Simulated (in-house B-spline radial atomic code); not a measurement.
# Po⁶⁺: excited configurations

How much energy does it take to promote electrons of Po⁶⁺ to other shells? Each configuration is solved by itself and compared with the reference.

Program: in-house B-spline radial atomic code version 1. Level of theory: Dirac-Hartree-Fock, average of configuration, Fermi nucleus, basis-set limit. These are calculated values, not measurements, unless marked.

### Step 1. What is computed

| Quantity | Value |
| --- | --- |
| element | polonium (Z = 84) |
| charge | +6 |
| electrons | 78 |
| configuration | [Xe] 4f14 5d10 |
| Hamiltonian | Dirac-Coulomb |
| nucleus | Fermi, rms radius 5.563 fm |

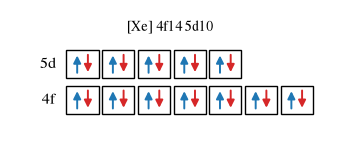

Outer shells as boxes.

Settings of the run:

```ini
Z = 84
electrons = 78.0
configuration = [Xe] 4f14 5d10
hamiltonian = dirac
method = hf
spin_polarised = False
nucleus = fermi
rms_radius = 5.5628
mass_number = 209
atomic_mass = 208.982430361
speed_of_light = 137.035999084
```

This reference run was done before. Its total energy is -22223.154283 hartree, and its levels are (the highest eight at most):

| orbital | occupation | energy (eV) | <r> (bohr) |
| --- | --- | --- | --- |
| 4d5/2 | 6 | -564.84 | 0.4174 |
| 4f5/2 | 6 | -273.97 | 0.4244 |
| 4f7/2 | 8 | -267.81 | 0.4302 |
| 5s1/2 | 2 | -265.69 | 0.8187 |
| 5p1/2 | 2 | -215.60 | 0.8657 |
| 5p3/2 | 4 | -187.54 | 0.9439 |
| 5d3/2 | 4 | -112.75 | 1.110 |
| 5d5/2 | 6 | -108.96 | 1.143 |

### Step 2. Run with [Kr] 4d10 4f14 5s2 5p5 5d10 9d1

The settings differ from step 1 so:

```diff
@@ -2,3 +2,3 @@
 electrons = 78.0
-configuration = [Xe] 4f14 5d10
+configuration = [Kr] 4d10 4f14 5s2 5p5 5d10 9d1
 hamiltonian = dirac
```

The program writes no log. Results of the run, from its result record (rounded, main fields):

```text
{
  "status": "converged",
  "scf [iteration, energy, orbital gradient]": [
    [1, -22207.889068, 1.17],
    [2, -22215.4538499, 0.247],
    [3, -22216.4442544, 0.0845],
    [4, -22216.5108716, 0.0322],
    [5, -22216.5205765, 0.0059],
    [6, -22216.5211313, 0.00201],
    [7, -22216.5211753, 7.54e-05],
    [8, -22216.5211754, 2.25e-05],
    [9, -22216.5211754, 1.72e-06],
    [10, -22216.5211754, 9.02e-08]
  ],
  "energy [hartree]": {"total": -22216.5211754, "kinetic": 26057.6894529, "nuclear": -56141.1702164, "coulomb": 8260.89326036, "exact_exchange": -393.93367231},
  "breit [hartree]": {"gaunt": 30.17914, "retardation": -3.197673, "frequency_dependence": -0.6356527},
  "qed [hartree]": {"self_energy": 23.12046, "uehling": -5.064334, "wichmann_kroll": 0.2408031},
  "total_with_corrections [hartree]": -22171.8439017,
  "orbitals [hartree, bohr; first row names the columns]": [
    ["name", "occ", "eps", "<r>"],
    ["1s1/2", 2.0, -3448.2107, 0.015539],
    ["2s1/2", 2.0, -630.75514, 0.064644],
    ["2p1/2", 2.0, -605.34033, 0.052984],
    ["2p3/2", 4.0, -514.93263, 0.062114],
    ["3s1/2", 2.0, -158.33803, 0.16787],
    ["3p1/2", 2.0, -146.90158, 0.1587],
    ["3p3/2", 4.0, -126.34161, 0.17522],
    ["3d3/2", 4.0, -107.88168, 0.15222],
    ["3d5/2", 6.0, -103.57809, 0.15722],
    ["4s1/2", 2.0, -40.864362, 0.36972],
    ["4p1/2", 2.0, -35.834813, 0.37081],
    ["4p3/2", 4.0, -30.665049, 0.40403],
    ["4d3/2", 4.0, -22.503575, 0.40631],
    ["4d5/2", 6.0, -21.529, 0.41705],
    ["4f5/2", 6.0, -10.837441, 0.42349],
    ["4f7/2", 8.0, -10.61107, 0.42927],
    ["5s1/2", 2.0, -10.384095, 0.8133],
    ["5p1/2", 1.6667, -8.5964957, 0.85806],
    ["5p3/2", 3.3333, -7.5502112, 0.933],
    ["5d3/2", 4.0, -4.7313075, 1.0856],
    ["5d5/2", 6.0, -4.5834137, 1.116],
    ["9d3/2", 0.4, -0.53145782, 9.5231],
    ["9d5/2", 0.6, -0.52738148, 9.5999]
  ],
  "sum_r [bohr^k]": {"-1": 668.4183, "1": 43.39501, "2": 129.1015},
  "energy_minus_base [hartree]": 6.63310765,
  "energy_minus_base_with_corrections [hartree]": 6.62131798
}
```

It took 1.6 s on 1 thread, shared host.

energy_minus_base is the energy less that of the reference run.

### Step 3. Run with [Kr] 4d10 4f14 5s2 5p5 5d10 7d1

The settings differ from step 2 so:

```diff
@@ -2,3 +2,3 @@
 electrons = 78.0
-configuration = [Kr] 4d10 4f14 5s2 5p5 5d10 9d1
+configuration = [Kr] 4d10 4f14 5s2 5p5 5d10 7d1
 hamiltonian = dirac
```

Results of the run:

```text
{
  "status": "converged",
  "scf [iteration, energy, orbital gradient]": [
    [1, -22208.5316429, 1.17],
    [2, -22215.8870346, 0.251],
    [3, -22216.9830684, 0.0828],
    [4, -22217.056471, 0.0305],
    [5, -22217.0665578, 0.00657],
    [6, -22217.0672491, 0.00195],
    [7, -22217.0672945, 7.62e-05],
    [8, -22217.0672946, 2.15e-05],
    [9, -22217.0672946, 1.78e-06],
    [10, -22217.0672946, 8.36e-08]
  ],
  "energy [hartree]": {"total": -22217.0672946, "kinetic": 26058.2321763, "nuclear": -56152.1572156, "coulomb": 8270.80705288, "exact_exchange": -393.949308262},
  "breit [hartree]": {"gaunt": 30.17928, "retardation": -3.197699, "frequency_dependence": -0.6356499},
  "qed [hartree]": {"self_energy": 23.12044, "uehling": -5.064329, "wichmann_kroll": 0.2408029},
  "total_with_corrections [hartree]": -22172.3899227,
  "orbitals [hartree, bohr; first row names the columns]": [
    ["name", "occ", "eps", "<r>"],
    ["1s1/2", 2.0, -3448.0797, 0.015539],
    ["2s1/2", 2.0, -630.62427, 0.064644],
    ["2p1/2", 2.0, -605.20941, 0.052984],
    ["2p3/2", 4.0, -514.80176, 0.062114],
    ["3s1/2", 2.0, -158.20796, 0.16787],
    ["3p1/2", 2.0, -146.77145, 0.1587],
    ["3p3/2", 4.0, -126.21158, 0.17522],
    ["3d3/2", 4.0, -107.75153, 0.15222],
    ["3d5/2", 6.0, -103.44797, 0.15722],
    ["4s1/2", 2.0, -40.735188, 0.36972],
    ["4p1/2", 2.0, -35.705674, 0.37081],
    ["4p3/2", 4.0, -30.536019, 0.40403],
    ["4d3/2", 4.0, -22.374661, 0.40632],
    ["4d5/2", 6.0, -21.400124, 0.41706],
    ["4f5/2", 6.0, -10.708512, 0.42352],
    ["4f7/2", 8.0, -10.482161, 0.4293],
    ["5s1/2", 2.0, -10.25763, 0.81341],
    ["5p1/2", 1.6667, -8.4704696, 0.85821],
    ["5p3/2", 3.3333, -7.4246965, 0.93323],
    ["5d3/2", 4.0, -4.6071971, 1.0863],
    ["5d5/2", 6.0, -4.459545, 1.1168],
    ["7d3/2", 0.4, -1.0823774, 4.5271],
    ["7d5/2", 0.6, -1.0705015, 4.5817]
  ],
  "sum_r [bohr^k]": {"-1": 668.5491, "1": 38.39526, "2": 50.04475},
  "energy_minus_base [hartree]": 6.08698842,
  "energy_minus_base_with_corrections [hartree]": 6.07529699
}
```

Wall time 1.4 s (1 thread, shared host).

### Step 4. Run with [Kr] 4d10 4f14 5s2 5p5 5d10 9g1

The settings differ from step 3 so:

```diff
@@ -2,3 +2,3 @@
 electrons = 78.0
-configuration = [Kr] 4d10 4f14 5s2 5p5 5d10 7d1
+configuration = [Kr] 4d10 4f14 5s2 5p5 5d10 9g1
 hamiltonian = dirac
```

Results of the run:

```text
{
  "status": "converged",
  "scf [iteration, energy, orbital gradient]": [
    [1, -22207.6241971, 1.17],
    [2, -22215.3265299, 0.243],
    [3, -22216.2285136, 0.0856],
    [4, -22216.289043, 0.0338],
    [5, -22216.2983726, 0.00512],
    [6, -22216.2988195, 0.00203],
    [7, -22216.2988617, 9.76e-05],
    [8, -22216.2988618, 2.57e-05],
    [9, -22216.2988618, 1.53e-06],
    [10, -22216.2988618, 1.02e-07]
  ],
  "energy [hartree]": {"total": -22216.2988618, "kinetic": 26057.4684653, "nuclear": -56137.1060579, "coulomb": 8257.26606497, "exact_exchange": -393.927334295},
  "breit [hartree]": {"gaunt": 30.17904, "retardation": -3.197656, "frequency_dependence": -0.635654},
  "qed [hartree]": {"self_energy": 23.12048, "uehling": -5.064337, "wichmann_kroll": 0.2408032},
  "total_with_corrections [hartree]": -22171.6216553,
  "orbitals [hartree, bohr; first row names the columns]": [
    ["name", "occ", "eps", "<r>"],
    ["1s1/2", 2.0, -3448.2592, 0.015539],
    ["2s1/2", 2.0, -630.80353, 0.064644],
    ["2p1/2", 2.0, -605.38876, 0.052984],
    ["2p3/2", 4.0, -514.98102, 0.062114],
    ["3s1/2", 2.0, -158.38591, 0.16787],
    ["3p1/2", 2.0, -146.9495, 0.1587],
    ["3p3/2", 4.0, -126.38946, 0.17522],
    ["3d3/2", 4.0, -107.92961, 0.15222],
    ["3d5/2", 6.0, -103.626, 0.15722],
    ["4s1/2", 2.0, -40.911658, 0.36972],
    ["4p1/2", 2.0, -35.882092, 0.37081],
    ["4p3/2", 4.0, -30.712254, 0.40402],
    ["4d3/2", 4.0, -22.550718, 0.40631],
    ["4d5/2", 6.0, -21.576115, 0.41704],
    ["4f5/2", 6.0, -10.884595, 0.42347],
    ["4f7/2", 8.0, -10.658211, 0.42925],
    ["5s1/2", 2.0, -10.429818, 0.81325],
    ["5p1/2", 1.6667, -8.6420162, 0.85799],
    ["5p3/2", 3.3333, -7.5954884, 0.9329],
    ["5d3/2", 4.0, -4.7760629, 1.0854],
    ["5d5/2", 6.0, -4.6280764, 1.1158],
    ["9g7/2", 0.44444, -0.30663292, 15.636],
    ["9g9/2", 0.55556, -0.30672782, 15.63]
  ],
  "sum_r [bohr^k]": {"-1": 668.3699, "1": 49.45506, "2": 303.2577},
  "energy_minus_base [hartree]": 6.8554212,
  "energy_minus_base_with_corrections [hartree]": 6.84356439
}
```

Run time: 1.9 s. Hardware: 1 thread, shared host.

### Step 5. Configuration [Kr] 4d9 4f14 5s2 5p6 5d10 9s1

The settings differ from step 4 so:

```diff
@@ -2,3 +2,3 @@
 electrons = 78.0
-configuration = [Kr] 4d10 4f14 5s2 5p5 5d10 9g1
+configuration = [Kr] 4d9 4f14 5s2 5p6 5d10 9s1
 hamiltonian = dirac
```

Results of the run:

```text
{
  "status": "converged",
  "scf [iteration, energy, orbital gradient]": [
    [1, -22192.8857233, 1.16],
    [2, -22201.521892, 0.312],
    [3, -22202.9966882, 0.0947],
    [4, -22203.0781002, 0.0358],
    [5, -22203.088512, 0.00662],
    [6, -22203.0891438, 0.00293],
    [7, -22203.0892323, 0.000141],
    [8, -22203.0892325, 2.45e-05],
    [9, -22203.0892325, 1.61e-06],
    [10, -22203.0892325, 1.14e-07]
  ],
  "energy [hartree]": {"total": -22203.0892325, "kinetic": 26046.0762336, "nuclear": -56083.8184555, "coulomb": 8226.49616654, "exact_exchange": -391.843177144},
  "breit [hartree]": {"gaunt": 30.16888, "retardation": -3.196337, "frequency_dependence": -0.6366652},
  "qed [hartree]": {"self_energy": 23.12568, "uehling": -5.065171, "wichmann_kroll": 0.240845},
  "total_with_corrections [hartree]": -22158.4174561,
  "orbitals [hartree, bohr; first row names the columns]": [
    ["name", "occ", "eps", "<r>"],
    ["1s1/2", 2.0, -3448.9302, 0.015539],
    ["2s1/2", 2.0, -631.49609, 0.064641],
    ["2p1/2", 2.0, -606.08506, 0.052981],
    ["2p3/2", 4.0, -515.67316, 0.062109],
    ["3s1/2", 2.0, -158.97084, 0.16783],
    ["3p1/2", 2.0, -147.54429, 0.15864],
    ["3p3/2", 4.0, -126.97083, 0.17514],
    ["3d3/2", 4.0, -108.52009, 0.15232],
    ["3d5/2", 6.0, -104.21254, 0.15732],
    ["4s1/2", 2.0, -41.292035, 0.36878],
    ["4p1/2", 2.0, -36.238006, 0.36943],
    ["4p3/2", 4.0, -31.033691, 0.40224],
    ["4d3/2", 3.6, -22.931971, 0.4068],
    ["4d5/2", 5.4, -21.948526, 0.41749],
    ["4f5/2", 6.0, -11.226406, 0.41867],
    ["4f7/2", 8.0, -10.99581, 0.42418],
    ["5s1/2", 2.0, -10.585341, 0.80695],
    ["5p1/2", 2.0, -8.7110069, 0.85031],
    ["5p3/2", 4.0, -7.6302052, 0.92459],
    ["5d3/2", 4.0, -4.7955949, 1.0677],
    ["5d5/2", 6.0, -4.6428396, 1.0978],
    ["9s1/2", 1.0, -0.7019865, 7.5267]
  ],
  "sum_r [bohr^k]": {"-1": 667.7355, "1": 41.52853, "2": 89.90879},
  "energy_minus_base [hartree]": 20.0650505,
  "energy_minus_base_with_corrections [hartree]": 20.0477635
}
```

Wall time 1.4 s (1 thread, shared host).

### Step 6. Configuration [Kr] 4d10 4f14 5s2 5p5 5d10 7g1

The settings differ from step 5 so:

```diff
@@ -2,3 +2,3 @@
 electrons = 78.0
-configuration = [Kr] 4d9 4f14 5s2 5p6 5d10 9s1
+configuration = [Kr] 4d10 4f14 5s2 5p5 5d10 7g1
 hamiltonian = dirac
```

Results of the run:

```text
{
  "status": "converged",
  "scf [iteration, energy, orbital gradient]": [
    [1, -22207.8307813, 1.17],
    [2, -22215.5113412, 0.243],
    [3, -22216.4283914, 0.0854],
    [4, -22216.48958, 0.0337],
    [5, -22216.4989899, 0.00511],
    [6, -22216.4994397, 0.00202],
    [7, -22216.4994814, 0.000101],
    [8, -22216.4994815, 2.63e-05],
    [9, -22216.4994815, 1.52e-06],
    [10, -22216.4994815, 9.68e-08]
  ],
  "energy [hartree]": {"total": -22216.4994815, "kinetic": 26057.6689994, "nuclear": -56142.0348833, "coulomb": 8261.79414039, "exact_exchange": -393.927738043},
  "breit [hartree]": {"gaunt": 30.17903, "retardation": -3.197654, "frequency_dependence": -0.635654},
  "qed [hartree]": {"self_energy": 23.12048, "uehling": -5.064337, "wichmann_kroll": 0.2408032},
  "total_with_corrections [hartree]": -22171.8222831,
  "orbitals [hartree, bohr; first row names the columns]": [
    ["name", "occ", "eps", "<r>"],
    ["1s1/2", 2.0, -3448.2005, 0.015539],
    ["2s1/2", 2.0, -630.74485, 0.064644],
    ["2p1/2", 2.0, -605.33007, 0.052984],
    ["2p3/2", 4.0, -514.92234, 0.062114],
    ["3s1/2", 2.0, -158.32716, 0.16787],
    ["3p1/2", 2.0, -146.89076, 0.1587],
    ["3p3/2", 4.0, -126.33071, 0.17522],
    ["3d3/2", 4.0, -107.87087, 0.15222],
    ["3d5/2", 6.0, -103.56726, 0.15722],
    ["4s1/2", 2.0, -40.852845, 0.36971],
    ["4p1/2", 2.0, -35.823278, 0.3708],
    ["4p3/2", 4.0, -30.65343, 0.40402],
    ["4d3/2", 4.0, -22.491892, 0.40631],
    ["4d5/2", 6.0, -21.517284, 0.41704],
    ["4f5/2", 6.0, -10.825772, 0.42347],
    ["4f7/2", 8.0, -10.599385, 0.42925],
    ["5s1/2", 2.0, -10.370847, 0.81325],
    ["5p1/2", 1.6667, -8.5830433, 0.858],
    ["5p3/2", 3.3333, -7.5365178, 0.93292],
    ["5d3/2", 4.0, -4.7172197, 1.0855],
    ["5d5/2", 6.0, -4.5692548, 1.1159],
    ["7g7/2", 0.44444, -0.50720918, 8.8595],
    ["7g9/2", 0.55556, -0.50739149, 8.8549]
  ],
  "sum_r [bohr^k]": {"-1": 668.4286, "1": 42.68092, "2": 116.0391},
  "energy_minus_base [hartree]": 6.65480152,
  "energy_minus_base_with_corrections [hartree]": 6.64293653
}
```

Run time: 1.6 s. Hardware: 1 thread, shared host.

### Step 7. [Xe] 4f14 5d9 7f1

The settings differ from step 6 so:

```diff
@@ -2,3 +2,3 @@
 electrons = 78.0
-configuration = [Kr] 4d10 4f14 5s2 5p5 5d10 7g1
+configuration = [Xe] 4f14 5d9 7f1
 hamiltonian = dirac
```

Results of the run:

```text
{
  "status": "converged",
  "scf [iteration, energy, orbital gradient]": [
    [1, -22212.1167816, 1.16],
    [2, -22219.1007145, 0.227],
    [3, -22219.8326005, 0.0797],
    [4, -22219.8817032, 0.0319],
    [5, -22219.889574, 0.00497],
    [6, -22219.8899238, 0.00154],
    [7, -22219.8899544, 8.88e-05],
    [8, -22219.8899545, 2.45e-05],
    [9, -22219.8899545, 1.74e-06],
    [10, -22219.8899545, 1.03e-07]
  ],
  "energy [hartree]": {"total": -22219.8899545, "kinetic": 26062.2701545, "nuclear": -56162.9343464, "coulomb": 8275.32423228, "exact_exchange": -394.549994953},
  "breit [hartree]": {"gaunt": 30.19148, "retardation": -3.199492, "frequency_dependence": -0.6363515},
  "qed [hartree]": {"self_energy": 23.12206, "uehling": -5.064427, "wichmann_kroll": 0.2408097},
  "total_with_corrections [hartree]": -22175.201349,
  "orbitals [hartree, bohr; first row names the columns]": [
    ["name", "occ", "eps", "<r>"],
    ["1s1/2", 2.0, -3447.9657, 0.015539],
    ["2s1/2", 2.0, -630.54672, 0.064645],
    ["2p1/2", 2.0, -605.1284, 0.052985],
    ["2p3/2", 4.0, -514.72432, 0.062115],
    ["3s1/2", 2.0, -158.13983, 0.16787],
    ["3p1/2", 2.0, -146.7054, 0.15869],
    ["3p3/2", 4.0, -126.14505, 0.17521],
    ["3d3/2", 4.0, -107.68051, 0.15223],
    ["3d5/2", 6.0, -103.37699, 0.15722],
    ["4s1/2", 2.0, -40.673688, 0.36973],
    ["4p1/2", 2.0, -35.64644, 0.37055],
    ["4p3/2", 4.0, -30.477798, 0.40367],
    ["4d3/2", 4.0, -22.306878, 0.40691],
    ["4d5/2", 6.0, -21.332379, 0.41768],
    ["5s1/2", 2.0, -10.295637, 0.81506],
    ["5p1/2", 2.0, -8.4354353, 0.86032],
    ["5p3/2", 4.0, -7.3893207, 0.93628],
    ["4f5/2", 6.0, -10.644286, 0.42394],
    ["4f7/2", 8.0, -10.417745, 0.42973],
    ["5d3/2", 3.6, -4.6342839, 1.0894],
    ["5d5/2", 5.4, -4.4904116, 1.1201],
    ["7f5/2", 0.42857, -0.75114507, 6.1407],
    ["7f7/2", 0.57143, -0.74925231, 6.1616]
  ],
  "sum_r [bohr^k]": {"-1": 668.6774, "1": 39.85066, "2": 69.47593},
  "energy_minus_base [hartree]": 3.26432851,
  "energy_minus_base_with_corrections [hartree]": 3.26387066
}
```

It took 1.5 s on 1 thread, shared host.

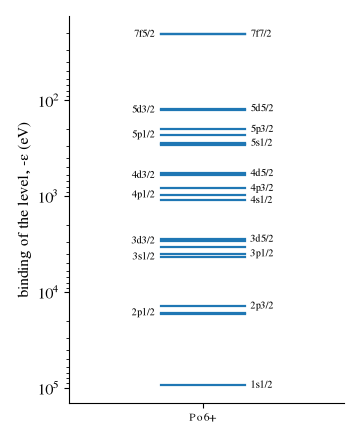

Orbital energies of this run on a logarithmic scale.

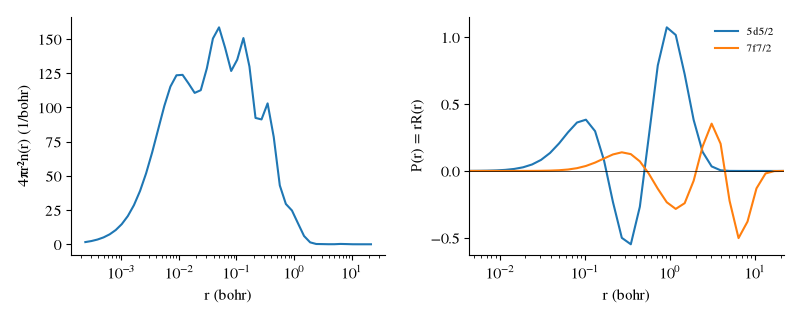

Radial density (left) and the radial functions of 5d5/2, 7f7/2 (right).

On the record's full grid the radial density has clear maxima near r = 0.012, 0.050, 0.13, 0.35, 6.4 bohr.

### Step 8. All configurations in order

| net move | configuration | energy above the reference (eV) | with Breit, QED, recoil (eV) | largest <r> (bohr) |
| --- | --- | --- | --- | --- |
| 5d → 7f | [Xe] 4f14 5d9 7f1 | 88.827 | 88.814 | 6.16 |
| 5p → 7d | [Kr] 4d10 4f14 5s2 5p5 5d10 7d1 | 165.64 | 165.32 | 4.58 |
| 5p → 9d | [Kr] 4d10 4f14 5s2 5p5 5d10 9d1 | 180.50 | 180.18 | 9.60 |
| 5p → 7g | [Kr] 4d10 4f14 5s2 5p5 5d10 7g1 | 181.09 | 180.76 | 8.86 |
| 5p → 9g | [Kr] 4d10 4f14 5s2 5p5 5d10 9g1 | 186.55 | 186.22 | 15.6 |
| 4d → 9s | [Kr] 4d9 4f14 5s2 5p6 5d10 9s1 | 546.00 | 545.53 | 7.53 |

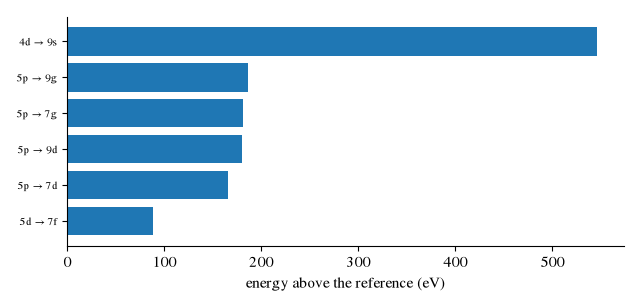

The configurations in order of energy, labelled by the net move of electrons.

Quantum defects of the promoted electron, δ = n − ζ/√(−2ε) with ζ = 7 and ε its orbital energy in hartree:

| promotion | δ |
| --- | --- |
| 5d → 7f | 1.285 |
| 5p → 7d | 2.227 |
| 5p → 9d | 2.195 |
| 5p → 7g | 0.051 |
| 5p → 9g | 0.062 |
| 4d → 9s | 3.092 |

The lowest of them is 5d → 7f at 88.827 eV and the highest 4d → 9s at 546.00 eV. Koopmans' estimate of the ionisation threshold is 108.96 eV; 5 configurations exceed it by over 2 % and could autoionise. Of those tabulated, the defect is largest for 9s (3.09) and least for 7g (0.05): low angular momentum penetrates the core, high angular momentum stays outside it. These are averages over configurations, without correlation, not spectroscopic levels.
